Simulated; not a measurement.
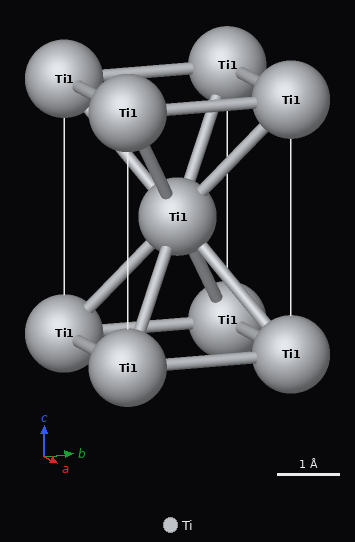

**Figure 1.** The starting structure (ball-and-stick view of the cell 2 times as large as that of the calculation, set on its symmetry axes, seen slightly off an axis; atoms are numbered from 1 in the order of the input). An atom can appear more than once, as a periodic image. Near neighbours in the periodic cell (some may lie outside the picture): Ti has 12 Ti at 2.84 to 2.91 Å.

## Geometry relaxation, with input and output: Ti

- system: Ti (1 atom in the cell)
- method: DFT r2SCAN, scalar-relativistic, plane waves, PAW, no spin polarisation

The structure derives from an entry of the Crystallography Open Database. It belongs to a series of runs on one base structure; here: film's bulk on the substrate's plane, third vector and atoms relaxed. Figures and captions count atoms from 1; the log counts them from 0 in places.

**The input**
```yaml
crystal:
  lattice:
    - [2.8405558791, 0.0, 0.0]
    - [0.0, 2.8405558791, 0.0]
    - [1.4202779396, 1.4202779396, 2.1124697558]
  atoms:
    - { symbol: Ti, position: [0.0, 0.0, 0.0] }
basis:
  ecutwfc: 500
kpoints:
  mp_grid: { grid: [12, 12, 16] }
hamiltonian:
  xc: r2scan
scf:
  occupations: { method: gaussian, width: 0.1 }
output:
  forces: true
  stress: true
  eigenvalues: true
relax:
  adjacent_minimum: "off"
  f_tol: 0.01
  max_steps: 50
  cell: { fix: [a, b, gamma], stress_tol: 0.1 }
```

Hardware: 2 threads of Intel Xeon @ 2.50GHz (Skylake/Cascade Lake), 32 GiB of memory available, shared host.

Launch command:
```bash
dft run input.yaml --threads 2 --pin off --max-ram 5120MiB --backend cpu --events-out ev --progress --plain --runs-dir out
```

**The program's output**
```
Warning: crystal.symmetry: narrowed to the stabiliser of the k-point mesh — unitary ops 16 → 4; excluded 12 operations that carry a point of the 12×12×16 mesh (shift [0, 0, 0]) off the mesh (the run samples exactly the mesh kpoints.mp_grid names, as under crystal.symmetry.detect: false, and its converged state has the mesh's symmetry, not the crystal's; ε∞, the Born charges and the force constants of a linear response (`dielectric:` by the response, `phonons.method: dfpt`) are averaged over those of the crystal's operations that the state keeps within a tolerance, where `mesh_tensors`, `unaveraged_element` or `gamma_mean_max_change_ev_ang2` stands beside them; a row that `dielectric.field_direction` solves alone is averaged likewise, with nothing beside; a Γ-centred mesh of equal divisions is mapped onto itself by every operation and keeps the whole group, as does a half-shifted one under kpoints.further_shifts: images)
Engine: dft, x86_64-unknown-linux-gnu
Pseudopotentials: kind: paw
Pseudopotential: Ti, paw, valence charge 12, recommended cutoff 500 eV (meta_gga), Ti.paw
Functional definition: r2SCAN
  parameter k0 = 0.174
  parameter k1 = 0.065
  parameter a1 = 4.9479
  exchange = r2scan_x(k0 = k0, k1 = k1, a1 = a1)
  correlation = r2scan_c
Crystal: 1 atoms, lattice volume = 17.045 Å³
Basis set: ecut = 500 eV, 427 PW (Γ), exchange–correlation on 96×96×96 points (64 copies of the dense FFT grid, shifted against one another)
Bands: 10, of which v1, the nominal top of the filled ones, is band 6 counted from 1 (5 counted from 0)
Symmetry: 4 space group operations
k-points: 632 of 2304
Non-local potential: Ti, projectors of the file, l = 0: 3, l = 1: 2, l = 2: 3, l = 3: 1
PAW form: soft (Blöchl's): semilocal exchange-correlation on the pseudo side does not see the compensation charge
PAW frozen core: Ti, regenerated for the run's functional (the file was generated under x = pbe(κ = 0.804, μ = 0.2195149727645171), c = pbe(β = 0.06672455060314922))
PAW one-centre angular grid: Ti, 590 points (default); XC on 160 Gauss nodes
Initial density: superposition of atomic densities (neutral atoms: chi_scale 0, normalization atom), corrected by the library's trained network
Initial wavefunctions: pseudopotential atomic-orbital guess
Functional: x = r2scan, c = r2scan; τ floored in thin density (d = 2e-4 eV/Å³)
SCF iter   1: F=—  HF=-2504.277711 eV  |F-HF|=—  |Δ(HF+E_count)|=         —  Δρ=1.54e-2  dr2=3.70e-2  dr2_τ=8.47e-3  ethr=1.77e-3  ⟨swp⟩=4.5  Hψ=34782  notcnv=0
preconditioner: auto → none  [metal: Δε(μ)=0.002 eV  Ē_g=4.601 eV  σ=0.100 eV  W_gap=0.01  n_scr=0 (ndim 8)  ℏωp=18.0 eV  f_vac=0.000  D(μ)=1.31/eV (n_scr^D=14)]
SCF iter   2: F=—  HF=-2504.298232 eV  |F-HF|=—  |Δ(HF+E_count)|=   2.05e-2  Δρ=4.79e-3  dr2=2.47e-3  dr2_τ=8.21e-4  ethr=3.08e-4  ⟨swp⟩=2.9  Hψ=17187  notcnv=0  defer=15
SCF iter   3: F=—  HF=-2504.297848 eV  |F-HF|=—  |Δ(HF+E_count)|=   3.84e-4  Δρ=1.78e-3  dr2=1.79e-4  dr2_τ=7.00e-5  ethr=2.06e-5  ⟨swp⟩=3.0  Hψ=12470  notcnv=0  defer=15
SCF iter   4: F=—  HF=-2504.298284 eV  |F-HF|=—  |Δ(HF+E_count)|=   4.37e-4  Δρ=1.52e-4  dr2=1.73e-6  dr2_τ=4.22e-7  ethr=1.49e-6  ⟨swp⟩=2.0  Hψ=10017  notcnv=0  defer=15
SCF iter   5: F=—  HF=-2504.298290 eV  |F-HF|=—  |Δ(HF+E_count)|=   5.54e-6  Δρ=2.91e-5  dr2=7.59e-8  dr2_τ=7.82e-9  ethr=1.44e-8  ⟨swp⟩=2.3  Hψ=9416  notcnv=0  defer=15
SCF iter   6: F=-2504.298290 eV  HF=-2504.298290 eV  |F-HF|=1.53e-9  |Δ(HF+E_count)|=   1.28e-7  Δρ=3.25e-6  dr2=7.97e-10  dr2_τ=2.10e-10  ethr=6.32e-10  ⟨swp⟩=2.1  Hψ=22960  notcnv=0
SCF 1 converged in 6 iterations: F = -2504.298290 eV  dr2 = 7.97e-10
  greatest PAW one-centre occupation: 1.000 electrons in one spin orbital (limit 2), on the Ti atom at site 0 (counted from 0), in its partial waves of l = 1
relax step   1: F+E_penalty+E_count = -2504.29829003 eV  Δ(F+E_penalty+E_count) = +0.000e0 eV  max|allowed force component| = 0.000e0 eV/Å  Δτ_max = 0.0000 Å  P = +2.035 GPa  Ω = 17.045 Å³  fix = [a, b, gamma]  reactions: a +2.578, b +2.578 GPa; gamma +0.036 GPa/rad  (6 SCF iters, dr2 threshold 1.00e-7 eV, accepted)
Crystal: 1 atoms, lattice volume = 17.175 Å³
Basis set: ecut = 500 eV, 439 PW (Γ), exchange–correlation on 96×96×96 points (64 copies of the dense FFT grid, shifted against one another)
Initial density: handed on by an earlier stage of this run
Initial wavefunctions: those handed on with the density
iter 1 solved again at ethr=1.16e-7 eV; its pass at ethr=3.10e-3 eV (dr2=1.39e-5 eV) is discarded
SCF iter   1: F=—  HF=-2504.297162 eV  |F-HF|=—  |Δ(HF+E_count)|=         —  Δρ=4.74e-4  dr2=2.13e-5  dr2_τ=7.45e-4  ethr=1.16e-7  ⟨swp⟩=2.7  Hψ=45001  notcnv=0
preconditioner: auto → none  [metal: Δε(μ)=0.005 eV  Ē_g=4.443 eV  σ=0.100 eV  W_gap=0.03  n_scr=0 (ndim 8)  ℏωp=17.9 eV  f_vac=0.000  D(μ)=1.39/eV (n_scr^D=14)]
SCF iter   2: F=—  HF=-2504.298481 eV  |F-HF|=—  |Δ(HF+E_count)|=   1.32e-3  Δρ=3.47e-4  dr2=1.55e-5  dr2_τ=1.13e-6  ethr=1.16e-7  ⟨swp⟩=2.4  Hψ=10554  notcnv=0
SCF iter   3: F=—  HF=-2504.298482 eV  |F-HF|=—  |Δ(HF+E_count)|=   1.36e-6  Δρ=2.20e-4  dr2=5.98e-6  dr2_τ=2.78e-7  ethr=1.16e-7  ⟨swp⟩=1.6  Hψ=6968  notcnv=0
SCF iter   4: F=—  HF=-2504.298485 eV  |F-HF|=—  |Δ(HF+E_count)|=   2.32e-6  Δρ=1.31e-4  dr2=1.49e-6  dr2_τ=1.70e-7  ethr=4.98e-8  ⟨swp⟩=1.0  Hψ=6320  notcnv=0
SCF iter   5: F=—  HF=-2504.298487 eV  |F-HF|=—  |Δ(HF+E_count)|=   1.80e-6  Δρ=1.10e-4  dr2=1.70e-6  dr2_τ=4.45e-8  ethr=1.24e-8  ⟨swp⟩=2.0  Hψ=9927  notcnv=0
SCF iter   6: F=—  HF=-2504.298487 eV  |F-HF|=—  |Δ(HF+E_count)|=   1.12e-7  Δρ=6.41e-5  dr2=5.75e-7  dr2_τ=1.15e-8  ethr=1.24e-8  ⟨swp⟩=1.0  Hψ=6320  notcnv=0
SCF iter   7: F=—  HF=-2504.298487 eV  |F-HF|=—  |Δ(HF+E_count)|=   5.31e-8  Δρ=2.74e-5  dr2=1.04e-7  dr2_τ=2.13e-9  ethr=4.79e-9  ⟨swp⟩=1.0  Hψ=6320  notcnv=0
SCF iter   8: F=-2504.298487 eV  HF=-2504.298487 eV  |F-HF|=5.29e-10  |Δ(HF+E_count)|=   1.49e-8  Δρ=7.23e-6  dr2=7.35e-9  dr2_τ=1.47e-10  ethr=8.33e-10  ⟨swp⟩=3.5  Hψ=16967  notcnv=0
SCF 2 converged in 8 iterations: F = -2504.298487 eV  dr2 = 7.35e-9
relax step   2: F+E_penalty+E_count = -2504.29848671 eV  Δ(F+E_penalty+E_count) = -1.967e-4 eV  max|allowed force component| = 0.000e0 eV/Å  Δτ_max = 0.0000 Å  P = +1.115 GPa  Ω = 17.175 Å³  energy of the carried Pulay correction = -7.109e-5 eV  fix = [a, b, gamma]  reactions: a +1.811, b +1.811 GPa; gamma +0.032 GPa/rad  (8 SCF iters, dr2 threshold 1.00e-7 eV, accepted)
Crystal: 1 atoms, lattice volume = 17.146 Å³
iter 1 solved again at ethr=5.12e-9 eV; its pass at ethr=3.10e-3 eV (dr2=6.14e-7 eV) is discarded
SCF iter   1: F=—  HF=-2504.298459 eV  |F-HF|=—  |Δ(HF+E_count)|=         —  Δρ=1.00e-4  dr2=9.23e-7  dr2_τ=3.71e-5  ethr=5.12e-9  ⟨swp⟩=2.7  Hψ=43362  notcnv=0
preconditioner: auto → none  [metal: Δε(μ)=0.015 eV  Ē_g=4.456 eV  σ=0.100 eV  W_gap=0.08  n_scr=0 (ndim 8)  ℏωp=17.9 eV  f_vac=0.000  D(μ)=1.38/eV (n_scr^D=14)]
SCF iter   2: F=—  HF=-2504.298528 eV  |F-HF|=—  |Δ(HF+E_count)|=   6.96e-5  Δρ=7.83e-5  dr2=7.84e-7  dr2_τ=5.50e-8  ethr=5.12e-9  ⟨swp⟩=2.6  Hψ=10706  notcnv=0
SCF iter   3: F=—  HF=-2504.298528 eV  |F-HF|=—  |Δ(HF+E_count)|=   1.09e-7  Δρ=5.04e-5  dr2=3.18e-7  dr2_τ=1.47e-8  ethr=5.12e-9  ⟨swp⟩=1.4  Hψ=6826  notcnv=0
SCF iter   4: F=-2504.298528 eV  HF=-2504.298528 eV  |F-HF|=5.70e-9  |Δ(HF+E_count)|=   2.16e-7  Δρ=1.58e-5  dr2=1.60e-8  dr2_τ=4.60e-9  ethr=8.33e-10  ⟨swp⟩=2.0  Hψ=22820  notcnv=0
SCF 3 converged in 4 iterations: F = -2504.298528 eV  dr2 = 1.60e-8
relax step   3: F+E_penalty+E_count = -2504.29852848 eV  Δ(F+E_penalty+E_count) = -4.178e-5 eV  max|allowed force component| = 0.000e0 eV/Å  Δτ_max = 0.0000 Å  P = +1.319 GPa  Ω = 17.146 Å³  energy of the carried Pulay correction = -5.521e-5 eV  fix = [a, b, gamma]  reactions: a +1.982, b +1.982 GPa; gamma +0.034 GPa/rad  (4 SCF iters, dr2 threshold 1.00e-7 eV, accepted)
Initial wavefunctions: pseudopotential atomic-orbital guess (no wavefunctions were taken with the density)
iter 1 solved again at ethr=5.68e-9 eV; its pass at ethr=3.10e-3 eV (dr2=6.82e-7 eV) is discarded
SCF iter   1: F=—  HF=-2504.298587 eV  |F-HF|=—  |Δ(HF+E_count)|=         —  Δρ=5.57e-5  dr2=3.48e-8  dr2_τ=9.85e-8  ethr=5.68e-9  ⟨swp⟩=3.1  Hψ=51067  notcnv=0
preconditioner: auto → none  [metal: Δε(μ)=0.014 eV  Ē_g=4.455 eV  σ=0.100 eV  W_gap=0.08  n_scr=0 (ndim 8)  ℏωp=17.9 eV  f_vac=0.000  D(μ)=1.38/eV (n_scr^D=14)]
SCF iter   2: F=—  HF=-2504.298588 eV  |F-HF|=—  |Δ(HF+E_count)|=   7.56e-7  Δρ=2.71e-5  dr2=6.02e-9  dr2_τ=2.81e-8  ethr=2.90e-10  ⟨swp⟩=2.4  Hψ=8328  notcnv=0
SCF iter   3: F=—  HF=-2504.298588 eV  |F-HF|=—  |Δ(HF+E_count)|=   2.62e-7  Δρ=3.28e-6  dr2=1.39e-10  dr2_τ=4.17e-10  ethr=5.01e-11  ⟨swp⟩=3.0  Hψ=10238  notcnv=0
SCF iter   4: F=-2504.298588 eV  HF=-2504.298588 eV  |F-HF|=1.96e-11  |Δ(HF+E_count)|=   3.98e-9  Δρ=5.74e-7  dr2=2.46e-11  dr2_τ=7.13e-12  ethr=1.00e-12  ⟨swp⟩=4.0  Hψ=20417  notcnv=0
SCF 4 converged in 4 iterations: F = -2504.298588 eV  dr2 = 2.46e-11
relax step   4: F+E_penalty+E_count = -2504.29858842 eV  Δ(F+E_penalty+E_count) = -5.994e-5 eV  max|allowed force component| = 0.000e0 eV/Å  Δτ_max = 0.0000 Å  P = +1.321 GPa  Ω = 17.146 Å³  fix = [a, b, gamma]  reactions: a +1.984, b +1.984 GPa; gamma +0.034 GPa/rad  stress off target by 4.71e-3 GPa on what of the cell is left free  SCF on the basis re-selected at this cell (its energy is not comparable with the rows above)  (4 SCF iters)
```

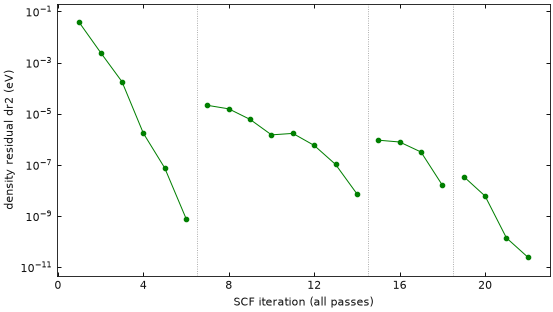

**Figure 2.** Convergence of the self-consistent field: density residual dr2 against the SCF iteration. The dotted lines part the SCF passes of the relaxation: geometry steps, rejected trials and re-solves on a re-selected basis. The passes take 6, 8, 4 and 4 iterations.

```
basis re-selected at this cell: Δ(F+E_penalty+E_count) = -5.994e-5 eV, ΔP = +0.003 GPa vs the last step (what re-selecting the basis moved, of the pressure what is left beyond the Pulay correction that the steps carried, after the strain that the cell walked since its last selection, with what the two solves' SCF thresholds leave and, on support functions, any second-order correction that the steps lacked; it is no measure of the basis error at this ecutwfc). This SCF's stress stands 4.71e-3 GPa from its target on what of the cell is left free (relax.cell.stress_tol is 1.00e-1 GPa) and its largest allowed force component is 0.00e0 eV/Å (relax.f_tol is 1.00e-2 eV/Å): within both
SCF converged after 4 iterations
Free energy (F): -2504.298588 eV
Harris-Foulkes:  -2504.298588 eV  (|F-HF|=1.96e-11)
Internal energy: -2504.291695 eV  (E = F + TS)
E sigma→0 (E₀):  -2504.295142 eV
Entropy (-TS):   -0.006894 eV (-6.894 meV/atom)
Fermi energy:    13.450876 eV
--- Per-component energies (eV) ---
  E_band       = -167.920294
  E_kinetic    = 272.799634
  E_local      = -802.409502  (includes V_loc(G=0)·N_el)
  E_nonlocal   = 7.357993
  E_hartree    = 329.095905
  E_xc         = -92.894494
  E_vxc        = -132.825596  (∫ρ·V_xc dr)
  E_paw        = -1056.778062  (= ΣΔE_a)
  E_vpaw       = -180.193528  (= ΣTr[D̂ρ^β])
  E_aug_tail   = 0.000084  (compensation charges beyond the density's cutoff)
  E_vtau       = 9.158968  (kinetic-family band-sum trace: ∫τ·v_τ [+ j·A + Jᵃ·Aᵃ] dr)
  E_ewald      = -1161.209795
  E_core_change = -0.253457  (= ΣΔE_core)
  E_smearing   = -0.006894  (= −TS)
  E_closure    = 0.000000  (closes the sum)
  Σ components = -2504.298588   (vs F -2504.298588, Δ=0.00e0)
--- Forces (eV/Å), atoms counted from 1 ---
  atom   1  Ti     0.00000000     0.00000000     0.00000000
  max |Σ_I F_I| component: 6.16e-33 eV/Å
--- Stress (GPa, compression-positive) ---
        1.984272      -0.033546       0.000205
       -0.033546       1.984272       0.000205
        0.000205       0.000205      -0.004612
  P = ⅓ Tr σ = 1.3213 GPa (13.213 kbar)
--- Band table (eV; the first three rows and the last of 632) ---
  k-point 0: bands = ["-45.5953", "-20.3753", "-20.3711", "-20.3707", "6.9286", "14.1612", "14.6243", "14.6245", "15.9964", "16.5339"]
  k-point 1: bands = ["-45.5893", "-20.4025", "-20.3793", "-20.3789", "7.0943", "14.0450", "14.7024", "14.7026", "15.8612", "16.5651"]
  k-point 2: bands = ["-45.5721", "-20.4788", "-20.4024", "-20.4020", "7.5755", "13.7288", "14.9337", "14.9339", "15.4903", "16.6550"]
  k-point 631: bands = ["-45.4058", "-21.0540", "-20.6880", "-20.6028", "10.7554", "11.6111", "16.7312", "17.3558", "17.3874", "17.7506"]
--- Relaxed structure (3 steps of the walk, 3 accepted, 1 SCFs on fresh bases) ---
  F+E_penalty+E_count = -2504.29858842 eV   max|allowed force component| = 0.000e0 eV/Å   (the final SCF, on the basis selected at the relaxed cell)
  cell:  # Å, volume = 17.1456 Å³
    - [2.840555850659977, -2.8440022876944353e-8, -0.0004019588862618986]
    - [-2.8440022876944353e-8, 2.840555850659977, -0.00040195888626189444]
    - [1.4199789816454647, 1.4199789816454647, 2.124535067072097]
  atoms:
    - { symbol: Ti, position: [0.0, 0.0, 0.0] }
```

**Trajectory as extended XYZ (Å, eV, eV/Å), 4 frames, from step=1 to step=4**
```
1
Lattice="2.8406 0.0000 0.0000 0.0000 2.8406 0.0000 1.4203 1.4203 2.1125" Properties=species:S:1:pos:R:3:forces:R:3 step=1 energy=-2504.29829 pressure_GPa=2.04
Ti    0.0000    0.0000    0.0000    0.0000   0.0000   0.0000
1
Lattice="2.8406 0.0000 -0.0005 0.0000 2.8406 -0.0005 1.4199 1.4199 2.1280" Properties=species:S:1:pos:R:3:forces:R:3 step=2 energy=-2504.29849 pressure_GPa=1.12
Ti    0.0000    0.0000    0.0000    0.0000   0.0000   0.0000
1
Lattice="2.8406 0.0000 -0.0004 0.0000 2.8406 -0.0004 1.4200 1.4200 2.1245" Properties=species:S:1:pos:R:3:forces:R:3 step=3 energy=-2504.29853 pressure_GPa=1.32
Ti    0.0000    0.0000    0.0000    0.0000   0.0000   0.0000
1
Lattice="2.8406 0.0000 -0.0004 0.0000 2.8406 -0.0004 1.4200 1.4200 2.1245" Properties=species:S:1:pos:R:3:forces:R:3 step=4 energy=-2504.29859 pressure_GPa=1.32
Ti    0.0000    0.0000    0.0000    0.0000   0.0000   0.0000
```

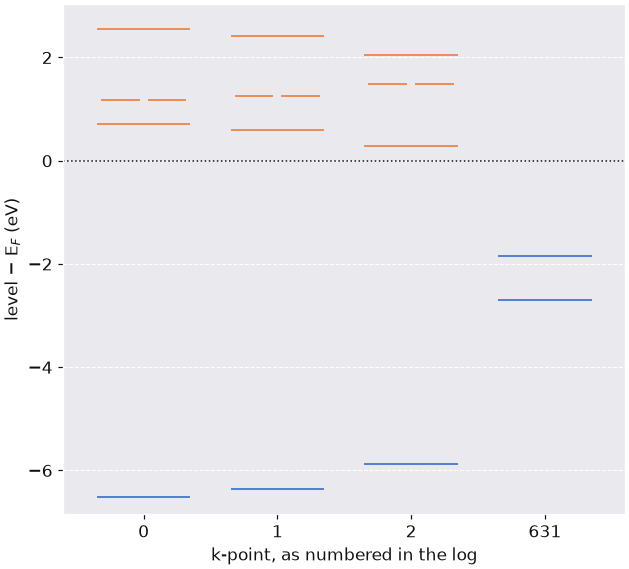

**Figure 3.** Kohn–Sham levels near the Fermi level (dotted) at the few k-points that the log prints; levels within 0.02 eV of each other stand side by side. The system is metallic on the full mesh.

**Summary**

| quantity | value |
| --- | --- |
| outcome | converged |
| space group (tolerance 0.01 Å) | I4/mmm (139) |
| electrons treated | 12 |
| free energy | −2504.2986 eV |
| Fermi energy | 13.451 eV |
| gap on the k-point mesh | none (metallic) |
| pressure | 1.32 GPa |
| final volume | 17.15 Å³ |
| largest force (length of the vector) at the end | under 0.001 eV/Å |
| final cell | a = 2.841 Å, b = 2.841 Å, c = 2.923 Å, α = 60.95°, β = 60.95°, γ = 90.00° |
| wall time | 40 s (CPU time 78 s) |
| peak memory | 0.6 GiB |

**Remarks**

Warnings of the run: the k-point mesh lowers the symmetry that the run can use.
